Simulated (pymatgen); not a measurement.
# BiBrO with part of its Br replaced by F

BiBrO, tetragonal, space group P4/nmm (No. 129), a = 3.916 Å and c = 8.077 Å. Kinematic patterns for Cu Kα₁ radiation (1.5406 Å), with 10 %, 40 % and 50 % of the Br atoms replaced at random by F. Each pattern is scaled to its strongest line.

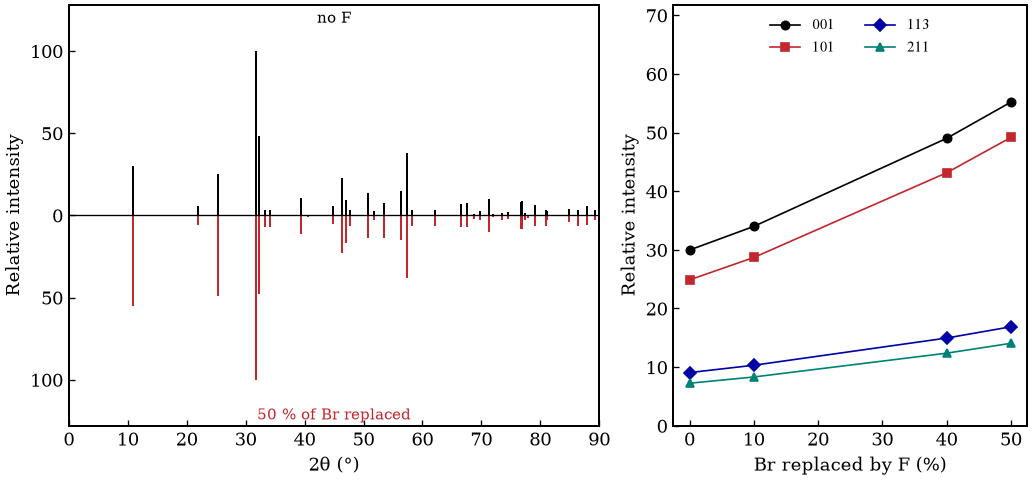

(001) at 10.95° changes most, from 30 % of the strongest line to 55 %. F has 9 electrons, Br 35, so the site scatters X-rays less strongly, and lines in which it adds to or cancels the other atoms grow or fade. The cell was kept fixed, so the lines stay where they are; in a real solid solution the lattice constants would change too and shift them.

Values given without a source come from calculations.

Wall times of the underlying runs (pymatgen, X-ray powder pattern, BiBrO): 2 runs, 1.1 to 1.2 s each, on 1 thread of Arm Neoverse V2, shared host.
